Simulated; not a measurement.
# AlCN: a trial structure relaxed, part 4 of 4

Where does this trial cell of AlCN go when cell and atoms are let free?

DFT PBE, scalar-relativistic, plane waves, PAW. Earlier steps stand in the parts before.

**7. Relaxation on the finer mesh**

The end of the coarse run is made exact in the group found at a tolerance of 0.06 Å and reduced to its primitive cell.

Contents of input.yaml:

```yaml
crystal:
  lattice:
    - [3.3079749576, 0.0, 0.0]
    - [-1.6539874788, 2.8647903483, 0.0]
    - [0.0, 0.0, 2.8103088041]
  atoms:
    - { symbol: Al, position: [0.0, 0.0, 0.0] }
    - { symbol: C, position: [0.6666666667, 0.3333333333, 0.5] }
    - { symbol: "N", position: [0.3333333333, 0.6666666667, 0.5] }
basis:
  ecutwfc: 420
kpoints:
  mp_grid: { grid: [18, 18, 16] }
hamiltonian:
  xc: pbe
scf:
  occupations: { method: gaussian, width: 0.1 }
output:
  forces: true
  stress: true
  eigenvalues: true
  write_density: true
  write_potential: true
  elf: true
  volumetric_format: npy
relax:
  adjacent_minimum: "off"
  f_tol: 0.01
  max_steps: 80
  cell: { stress_tol: 0.05 }
```

Started as:

```
> dft run input.yaml --threads 1 --pin off --max-ram 2560MiB --backend cpu --events-out ev --progress --plain --runs-dir out
```

Standard output:

```text
Warning: RAYON_NUM_THREADS=1 ignored (pool sized by the plan → 1); use --threads N
Engine: dft, aarch64-unknown-linux-gnu
Pseudopotentials: kind: paw
Pseudopotential: Al, paw, valence charge 3, recommended cutoff 420 eV (normal), Al.paw
Pseudopotential: C, paw, valence charge 4, recommended cutoff 420 eV (normal), C.paw
Pseudopotential: N, paw, valence charge 5, recommended cutoff 420 eV (normal), N.paw
Functional definition: PBE
  parameter kappa = 0.804
  parameter beta = 0.06672455060314922
  exchange = pbe_x(kappa = kappa, mu = beta*pi^2/3)
  correlation = pbe_c(beta = beta)
Crystal: 3 atoms, lattice volume = 26.632 Å³
Basis set: ecut = 420 eV, 525 PW (Γ), exchange–correlation on 48×48×40 points (8 copies of the dense FFT grid, shifted against one another)
Bands: 10, of which v1, the nominal top of the filled ones, is band 6 counted from 1 (5 counted from 0)
Symmetry: 12 space group operations
Space group: P-6m2 (ITA 187), of the structure as read, at distance tolerance 3.0e-5 Å
k-points: 333 of 5184 (time reversal used)
Non-local potential: Al, projectors of the file, l = 0: 2, l = 1: 2, l = 2: 1
Non-local potential: C, projectors of the file, l = 0: 2, l = 1: 2, l = 2: 1
Non-local potential: N, projectors of the file, l = 0: 2, l = 1: 2, l = 2: 1
PAW form: soft (Blöchl's): semilocal exchange-correlation on the pseudo side does not see the compensation charge
PAW one-centre angular grid: Al, 110 points (default); XC on 64 Gauss nodes
PAW one-centre angular grid: C, 110 points (default); XC on 64 Gauss nodes
PAW one-centre angular grid: N, 110 points (default); XC on 64 Gauss nodes
Initial density: superposition of atomic densities (neutral atoms: chi_scale 0, normalization atom), corrected by the library's trained network
Initial wavefunctions: pseudopotential atomic-orbital guess
Functional: x = pbe(κ = 0.804, μ = 0.2195149727645171), c = pbe(β = 0.06672455060314922)
SCF iter   1: F=—  HF=-1166.696958 eV  |F-HF|=—  |Δ(HF+E_count)|=         —  Δρ=1.58e-2  dr2=2.92e-2  ethr=1.77e-3  ⟨swp⟩=5.0  Hψ=19831  notcnv=0
preconditioner: auto → none  [metal: Δε(μ)=0.001 eV  Ē_g=11.485 eV  σ=0.100 eV  W_gap=0.00  n_scr=8 (ndim 8)  ℏωp=24.9 eV  f_vac=0.000  D(μ)=1.34/eV (n_scr^D=8)  sad-step TF]
SCF iter   2: F=—  HF=-1166.692776 eV  |F-HF|=—  |Δ(HF+E_count)|=   4.18e-3  Δρ=8.58e-3  dr2=1.12e-2  ethr=2.43e-4  ⟨swp⟩=1.0  Hψ=5994  notcnv=0
SCF iter   3: F=—  HF=-1166.690406 eV  |F-HF|=—  |Δ(HF+E_count)|=   2.37e-3  Δρ=6.53e-4  dr2=8.43e-5  ethr=9.31e-5  ⟨swp⟩=2.0  Hψ=5150  notcnv=0
SCF iter   4: F=—  HF=-1166.690452 eV  |F-HF|=—  |Δ(HF+E_count)|=   4.56e-5  Δρ=9.77e-5  dr2=1.24e-6  ethr=7.03e-7  ⟨swp⟩=1.7  Hψ=4194  notcnv=0
iter 5 did not close the SCF: its close was put off for the readings that it lacked (scf_convergence_deferred on its scf_iter line)
SCF iter   5: F=-1166.690452 eV  HF=-1166.690452 eV  |F-HF|=7.29e-9  |Δ(HF+E_count)|=   1.84e-7  Δρ=1.27e-5  dr2=1.93e-8  ethr=1.03e-8  ⟨swp⟩=2.7  Hψ=5288  notcnv=0
SCF iter   6: F=-1166.690452 eV  HF=-1166.690452 eV  |F-HF|=7.00e-11  |Δ(HF+E_count)|=   1.55e-8  Δρ=9.78e-7  dr2=9.54e-11  ethr=1.60e-10  ⟨swp⟩=4.7  Hψ=16896  notcnv=0
SCF 1 converged in 6 iterations: F = -1166.690452 eV  dr2 = 9.54e-11
relax step   1: F+E_penalty+E_count = -1166.69045176 eV  Δ(F+E_penalty+E_count) = +0.000e0 eV  max|allowed force component| = 1.992e-15 eV/Å  Δτ_max = 0.0000 Å  P = +1.423 GPa  Ω = 26.632 Å³  (6 SCF iters, dr2 threshold 1.00e-7 eV, accepted)
Crystal: 3 atoms, lattice volume = 26.737 Å³
Initial density: handed on by an earlier stage of this run
Initial wavefunctions: those handed on with the density
iter 1 solved again at ethr=3.86e-6 eV; its pass at ethr=3.10e-3 eV (dr2=4.64e-4 eV) is discarded
SCF iter   1: F=—  HF=-1166.691563 eV  |F-HF|=—  |Δ(HF+E_count)|=         —  Δρ=1.24e-3  dr2=4.63e-4  ethr=3.86e-6  ⟨swp⟩=2.2  Hψ=23192  notcnv=0
preconditioner: auto → none  [metal: Δε(μ)=0.002 eV  Ē_g=11.445 eV  σ=0.100 eV  W_gap=0.01  n_scr=8 (ndim 8)  ℏωp=24.9 eV  f_vac=0.000  D(μ)=1.27/eV (n_scr^D=8)]
SCF iter   2: F=—  HF=-1166.691460 eV  |F-HF|=—  |Δ(HF+E_count)|=   1.04e-4  Δρ=4.30e-4  dr2=6.13e-5  ethr=3.86e-6  ⟨swp⟩=1.5  Hψ=3918  notcnv=0
SCF iter   3: F=—  HF=-1166.691490 eV  |F-HF|=—  |Δ(HF+E_count)|=   3.03e-5  Δρ=6.17e-5  dr2=1.15e-6  ethr=5.11e-7  ⟨swp⟩=1.6  Hψ=3952  notcnv=0
iter 4 did not close the SCF: its close was put off for the readings that it lacked (scf_convergence_deferred on its scf_iter line)
SCF iter   4: F=-1166.691490 eV  HF=-1166.691490 eV  |F-HF|=5.53e-9  |Δ(HF+E_count)|=   1.39e-7  Δρ=9.80e-6  dr2=8.58e-9  ethr=9.62e-9  ⟨swp⟩=1.8  Hψ=4067  notcnv=0
iter 5 did not close the SCF: its close was put off for the readings that it lacked (scf_convergence_deferred on its scf_iter line)
SCF iter   5: F=-1166.691490 eV  HF=-1166.691490 eV  |F-HF|=4.32e-11  |Δ(HF+E_count)|=   8.51e-9  Δρ=1.04e-6  dr2=1.46e-10  ethr=7.15e-11  ⟨swp⟩=2.4  Hψ=5184  notcnv=0
SCF iter   6: F=-1166.691490 eV  HF=-1166.691490 eV  |F-HF|=9.09e-13  |Δ(HF+E_count)|=  2.75e-11  Δρ=1.50e-7  dr2=3.55e-12  ethr=1.21e-12  ⟨swp⟩=3.5  Hψ=14392  notcnv=0
SCF 2 converged in 6 iterations: F = -1166.691490 eV  dr2 = 3.55e-12
relax step   2: F+E_penalty+E_count = -1166.69148976 eV  Δ(F+E_penalty+E_count) = -1.038e-3 eV  max|allowed force component| = 1.989e-15 eV/Å  Δτ_max = 0.0000 Å  P = +0.644 GPa  Ω = 26.737 Å³  energy of the carried Pulay correction = -2.316e-4 eV  (6 SCF iters, dr2 threshold 3.00e-7 eV, accepted)
Crystal: 3 atoms, lattice volume = 26.829 Å³
iter 1 solved again at ethr=1.28e-6 eV; its pass at ethr=3.10e-3 eV (dr2=1.54e-4 eV) is discarded
SCF iter   1: F=—  HF=-1166.691501 eV  |F-HF|=—  |Δ(HF+E_count)|=         —  Δρ=6.91e-4  dr2=1.55e-4  ethr=1.28e-6  ⟨swp⟩=1.8  Hψ=22079  notcnv=0
preconditioner: auto → none  [metal: Δε(μ)=0.001 eV  Ē_g=11.412 eV  σ=0.100 eV  W_gap=0.01  n_scr=8 (ndim 8)  ℏωp=24.8 eV  f_vac=0.000  D(μ)=1.24/eV (n_scr^D=8)]
SCF iter   2: F=—  HF=-1166.691508 eV  |F-HF|=—  |Δ(HF+E_count)|=   7.32e-6  Δρ=2.39e-4  dr2=2.09e-5  ethr=1.28e-6  ⟨swp⟩=1.7  Hψ=4170  notcnv=0
SCF iter   3: F=—  HF=-1166.691503 eV  |F-HF|=—  |Δ(HF+E_count)|=   4.92e-6  Δρ=3.33e-5  dr2=3.18e-7  ethr=1.75e-7  ⟨swp⟩=2.0  Hψ=4293  notcnv=0
iter 4 did not close the SCF: its close was put off for the readings that it lacked (scf_convergence_deferred on its scf_iter line)
SCF iter   4: F=-1166.691503 eV  HF=-1166.691503 eV  |F-HF|=2.16e-9  |Δ(HF+E_count)|=   2.92e-8  Δρ=4.68e-6  dr2=1.37e-9  ethr=2.65e-9  ⟨swp⟩=2.0  Hψ=4454  notcnv=0
iter 5 did not close the SCF: its close was put off for the readings that it lacked (scf_convergence_deferred on its scf_iter line)
SCF iter   5: F=-1166.691503 eV  HF=-1166.691503 eV  |F-HF|=3.64e-12  |Δ(HF+E_count)|=   2.36e-9  Δρ=2.41e-7  dr2=5.46e-12  ethr=1.14e-11  ⟨swp⟩=2.5  Hψ=5317  notcnv=0
SCF iter   6: F=-1166.691503 eV  HF=-1166.691503 eV  |F-HF|=0.00e0  |Δ(HF+E_count)|=  5.91e-12  Δρ=1.67e-8  dr2=4.13e-14  ethr=1.00e-12  ⟨swp⟩=3.6  Hψ=12384  notcnv=0
SCF 3 converged in 6 iterations: F = -1166.691503 eV  dr2 = 4.13e-14
relax step   3: F+E_penalty+E_count = -1166.69150295 eV  Δ(F+E_penalty+E_count) = -1.319e-5 eV  max|allowed force component| = 1.144e-15 eV/Å  Δτ_max = 0.0000 Å  P = +0.025 GPa  Ω = 26.829 Å³  energy of the carried Pulay correction = -4.635e-4 eV  (6 SCF iters, dr2 threshold 3.00e-7 eV, accepted)
Crystal: 3 atoms, lattice volume = 26.835 Å³
iter 1 solved again at ethr=5.13e-9 eV; its pass at ethr=3.10e-3 eV (dr2=6.15e-7 eV) is discarded
SCF iter   1: F=—  HF=-1166.691439 eV  |F-HF|=—  |Δ(HF+E_count)|=         —  Δρ=5.22e-5  dr2=5.83e-7  ethr=5.13e-9  ⟨swp⟩=2.2  Hψ=22779  notcnv=0
preconditioner: auto → none  [metal: Δε(μ)=0.002 eV  Ē_g=11.411 eV  σ=0.100 eV  W_gap=0.01  n_scr=8 (ndim 8)  ℏωp=24.8 eV  f_vac=0.000  D(μ)=1.25/eV (n_scr^D=8)]
SCF iter   2: F=—  HF=-1166.691482 eV  |F-HF|=—  |Δ(HF+E_count)|=   4.35e-5  Δρ=2.06e-5  dr2=7.93e-8  ethr=4.86e-9  ⟨swp⟩=2.0  Hψ=4788  notcnv=0
iter 3 did not close the SCF: its close was put off for the readings that it lacked (scf_convergence_deferred on its scf_iter line)
SCF iter   3: F=-1166.691482 eV  HF=-1166.691482 eV  |F-HF|=4.66e-10  |Δ(HF+E_count)|=   1.78e-8  Δρ=2.96e-6  dr2=1.44e-9  ethr=6.61e-10  ⟨swp⟩=1.1  Hψ=3455  notcnv=0
iter 4 did not close the SCF: its close was put off for the readings that it lacked (scf_convergence_deferred on its scf_iter line)
SCF iter   4: F=-1166.691482 eV  HF=-1166.691482 eV  |F-HF|=1.82e-12  |Δ(HF+E_count)|=  1.75e-10  Δρ=3.44e-7  dr2=1.71e-11  ethr=1.20e-11  ⟨swp⟩=2.0  Hψ=4300  notcnv=0
iter 5 did not close the SCF: its close was put off for the readings that it lacked (scf_convergence_deferred on its scf_iter line)
SCF iter   5: F=-1166.691482 eV  HF=-1166.691482 eV  |F-HF|=2.27e-13  |Δ(HF+E_count)|=  2.50e-12  Δρ=6.03e-8  dr2=3.94e-13  ethr=1.00e-12  ⟨swp⟩=1.0  Hψ=3344  notcnv=0
SCF iter   6: F=-1166.691482 eV  HF=-1166.691482 eV  |F-HF|=4.55e-13  |Δ(HF+E_count)|=  2.27e-13  Δρ=8.92e-9  dr2=1.20e-14  ethr=1.00e-12  ⟨swp⟩=3.1  Hψ=11945  notcnv=0
SCF 4 converged in 6 iterations: F = -1166.691482 eV  dr2 = 1.20e-14
relax step   4: F+E_penalty+E_count = -1166.69148206 eV  Δ(F+E_penalty+E_count) = +2.089e-5 eV  max|allowed force component| = 2.190e-15 eV/Å  Δτ_max = 0.0000 Å  P = +0.000 GPa  Ω = 26.835 Å³  energy of the carried Pulay correction = -4.869e-4 eV  (6 SCF iters, accepted)
Initial wavefunctions: pseudopotential atomic-orbital guess (no wavefunctions were taken with the density)
iter 1 solved again at ethr=3.39e-8 eV; its pass at ethr=3.10e-3 eV (dr2=4.07e-6 eV) is discarded
SCF iter   1: F=—  HF=-1166.691929 eV  |F-HF|=—  |Δ(HF+E_count)|=         —  Δρ=3.63e-5  dr2=4.48e-8  ethr=3.39e-8  ⟨swp⟩=3.1  Hψ=29363  notcnv=0
SCF iter   2: F=—  HF=-1166.691972 eV  |F-HF|=—  |Δ(HF+E_count)|=   4.37e-5  Δρ=1.76e-5  dr2=7.41e-9  ethr=3.73e-10  ⟨swp⟩=2.0  Hψ=5344  notcnv=0
SCF iter   3: F=—  HF=-1166.691972 eV  |F-HF|=—  |Δ(HF+E_count)|=   7.24e-8  Δρ=2.95e-6  dr2=2.84e-10  ethr=6.17e-11  ⟨swp⟩=2.0  Hψ=5262  notcnv=0
iter 4 did not close the SCF: its close was put off for the readings that it lacked (scf_convergence_deferred on its scf_iter line)
SCF iter   4: F=-1166.691972 eV  HF=-1166.691972 eV  |F-HF|=5.91e-12  |Δ(HF+E_count)|=   2.03e-9  Δρ=2.62e-7  dr2=8.50e-12  ethr=2.37e-12  ⟨swp⟩=2.0  Hψ=5285  notcnv=0
iter 5 did not close the SCF: its close was put off for the readings that it lacked (scf_convergence_deferred on its scf_iter line)
SCF iter   5: F=-1166.691972 eV  HF=-1166.691972 eV  |F-HF|=4.55e-13  |Δ(HF+E_count)|=  7.50e-12  Δρ=4.34e-8  dr2=2.69e-13  ethr=1.00e-12  ⟨swp⟩=1.0  Hψ=3330  notcnv=0
iter 6 did not close the SCF: its close was put off for the readings that it lacked (scf_convergence_deferred on its scf_iter line)
SCF iter   6: F=-1166.691972 eV  HF=-1166.691972 eV  |F-HF|=0.00e0  |Δ(HF+E_count)|=    0.00e0  Δρ=3.79e-9  dr2=1.78e-15  ethr=1.00e-12  ⟨swp⟩=1.0  Hψ=3330  notcnv=0
iter 7 did not close the SCF: its close was put off for the readings that it lacked (scf_convergence_deferred on its scf_iter line)
SCF iter   7: F=-1166.691972 eV  HF=-1166.691972 eV  |F-HF|=2.27e-13  |Δ(HF+E_count)|=  2.27e-13  Δρ=6.59e-10  dr2=9.88e-17  ethr=1.00e-12  ⟨swp⟩=1.0  Hψ=3330  notcnv=0
SCF iter   8: F=-1166.691972 eV  HF=-1166.691972 eV  |F-HF|=0.00e0  |Δ(HF+E_count)|=    0.00e0  Δρ=9.17e-11  dr2=2.94e-18  ethr=1.00e-12  ⟨swp⟩=1.6  Hψ=8412  notcnv=0
SCF 5 converged in 8 iterations: F = -1166.691972 eV  dr2 = 2.94e-18
relax step   5: F+E_penalty+E_count = -1166.69197240 eV  Δ(F+E_penalty+E_count) = -4.903e-4 eV  max|allowed force component| = 1.795e-15 eV/Å  Δτ_max = 0.0000 Å  P = +0.028 GPa  Ω = 26.835 Å³  stress off target by 3.73e-2 GPa  SCF on the basis re-selected at this cell (its energy is not comparable with the rows above)  (8 SCF iters)
basis re-selected at this cell: Δ(F+E_penalty+E_count) = -4.903e-4 eV, ΔP = +0.028 GPa vs the last step (what re-selecting the basis moved, of the pressure what is left beyond the Pulay correction that the steps carried, after the strain that the cell walked since its last selection, with what the two solves' SCF thresholds leave and, on support functions, any second-order correction that the steps lacked; it is no measure of the basis error at this ecutwfc). This SCF's stress stands 3.73e-2 GPa from its target on what of the cell is left free (relax.cell.stress_tol is 5.00e-2 GPa) and its largest allowed force component is 1.79e-15 eV/Å (relax.f_tol is 1.00e-2 eV/Å): within both
SCF converged after 8 iterations
Free energy (F): -1166.691972 eV
Harris-Foulkes:  -1166.691972 eV  (|F-HF|=0.00e0)
Internal energy: -1166.685714 eV  (E = F + TS)
E sigma→0 (E₀):  -1166.688843 eV
Entropy (-TS):   -0.006259 eV (-2.086 meV/atom)
Fermi energy:    11.041699 eV
--- Per-component energies (eV) ---
  E_band       = 40.408132
  E_kinetic    = 233.154457
  E_local      = -247.832338  (includes V_loc(G=0)·N_el)
  E_nonlocal   = 83.994887
  E_hartree    = 80.387788
  E_xc         = -147.201786
  E_vxc        = -164.138505  (∫ρ·V_xc dr)
  E_paw        = -690.458368  (= ΣΔE_a)
  E_vpaw       = -25.546025  (= ΣTr[D̂ρ^β])
  E_aug_tail   = 0.000080  (compensation charges beyond the density's cutoff)
  E_ewald      = -478.730433
  E_smearing   = -0.006259  (= −TS)
  E_closure    = -0.000000  (closes the sum)
  Σ components = -1166.691972   (vs F -1166.691972, Δ=0.00e0)
--- Forces (eV/Å), atoms counted from 1 ---
  atom   1  Al     0.00000000     0.00000000     0.00000000
  atom   2  C      0.00000000    -0.00000000     0.00000000
  atom   3  N      0.00000000     0.00000000     0.00000000
  max |Σ_I F_I| component: 8.33e-16 eV/Å
--- Stress (GPa, compression-positive) ---
        0.037271      -0.000000       0.000000
       -0.000000       0.037271       0.000000
        0.000000       0.000000       0.010001
  P = ⅓ Tr σ = 0.0282 GPa (0.282 kbar)
--- Band table (eV; the first three rows and the last of 333) ---
  k-point 0: bands = ["-8.0104", "3.9830", "5.3956", "5.3956", "7.2853", "10.0620", "10.0620", "12.4205", "13.7388", "15.9478"]
  k-point 1: bands = ["-7.9651", "3.9882", "5.4231", "5.4231", "6.9353", "10.1021", "10.1021", "12.6298", "13.6094", "16.2509"]
  k-point 2: bands = ["-7.8320", "3.9699", "5.5041", "5.5041", "6.1404", "10.2201", "10.2201", "12.9768", "13.3763", "17.0495"]
  k-point 332: bands = ["-4.3368", "-0.5332", "2.1904", "4.6816", "5.4381", "10.2065", "11.8707", "12.3606", "15.2451", "17.9517"]
--- Relaxed structure (4 steps of the walk, 4 accepted, 1 SCFs on fresh bases) ---
  F+E_penalty+E_count = -1166.69197240 eV   max|allowed force component| = 1.795e-15 eV/Å   (the final SCF, on the basis selected at the relaxed cell)
  cell:  # Å, volume = 26.8352 Å³
    - [3.323311026326207, 0.0, 0.0]
    - [-1.6616555131631034, 2.8780717734754306, 0.0]
    - [0.0, 0.0, 2.805644338986259]
  atoms:
    - { symbol: Al, position: [1.3882979013609527e-33, 2.5695884643585604e-33, 0.0] }
    - { symbol: C, position: [0.6666666666666666, 0.3333333333333333, 0.49999999999999994] }
    - { symbol: N, position: [0.3333333333333333, 0.6666666666666666, 0.49999999999999994] }
```

Wall time 49 s (1 thread of Arm Neoverse V1, shared host); peak memory 0.42 GiB.

The steps of the relaxation:

| step | E - E(step 1) (eV/cell) | largest force component (eV/Å) | pressure (GPa) | volume (Å³) |
| --- | --- | --- | --- | --- |
| 1 | 0.0000 | 0.0000 | 1.42 | 26.63 |
| 2 | -0.0010 | 0.0000 | 0.64 | 26.74 |
| 3 | -0.0011 | 0.0000 | 0.02 | 26.83 |
| 4 | -0.0010 | 0.0000 | 0.00 | 26.84 |
| 5 | -0.0015 | 0.0000 | 0.03 | 26.84 |

Step 1 is the start. Step 5 repeats the geometry before it on a plane-wave basis chosen anew for that cell, so its energy need not be comparable with the rows above.

|  | before | after | change |
| --- | --- | --- | --- |
| a (Å) | 3.308 | 3.323 | +0.5 % |
| b (Å) | 3.308 | 3.323 | +0.5 % |
| c (Å) | 2.810 | 2.806 | -0.2 % |
| volume (Å³/atom) | 8.88 | 8.95 | +0.8 % |
| shortest distance (Å) | 1.910 | 1.919 | +0.5 % |
| space group (0.01 Å) | P-6m2 | P-6m2 | same |

The run keeps the 12 symmetry operations of the start, so it could not have lowered the symmetry.

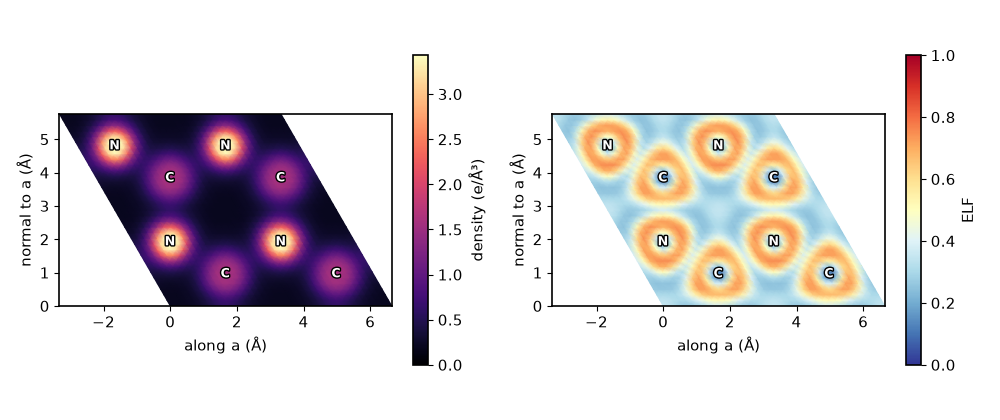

Density (left) and ELF (right) in a lattice plane of the grid's cell (edges 3.32 and 3.32 Å, at 0.500 of the third edge), which holds C and N. Only atoms in the plane are labelled. Both are smooth fields of the valence electrons: close to the nuclei they are not physical.

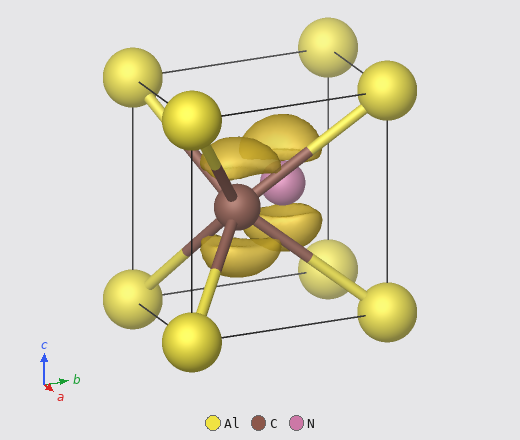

Surface of ELF = 0.81, drawn in one cell.

Maxima of ELF outside the ion cores: 0.89 beside N, off the lines to its neighbours, 0.7 Å from N; 0.87 beside C, off the lines to its neighbours, 0.7 Å from C.

**8. What came out**

This closing draws on all 4 parts. Changes of volume or cell count from the first structure of part 1.

```
                                                              quantity                                                                       value
                                symmetry at the end (tolerance 0.05 Å)                                                 space group P-6m2 (No. 187)
                                                     conventional cell  a = 3.323 Å, b = 3.323 Å, c = 2.806 Å, α = 90.00°, β = 90.00°, γ = 120.00°
                                                                volume                                                                8.95 Å³/atom
energy over the elements (uncorrected; H, N, O, F and Cl as molecules)                                                               +1.92 eV/atom
                                                       gap on the mesh                                                                none (metal)
```

The space group P-6m2 (No. 187) is kept, and the volume per atom shrinks by 38.0 % from the first guess. With a positive formation energy it can't be a ground state. No finished test with a distortion of lower symmetry is shown, so the end may be a saddle point. A spin-polarised run here lost its starting moments, which speaks against magnetism, though one start doesn't rule it out. Other magnetic orders were not searched.
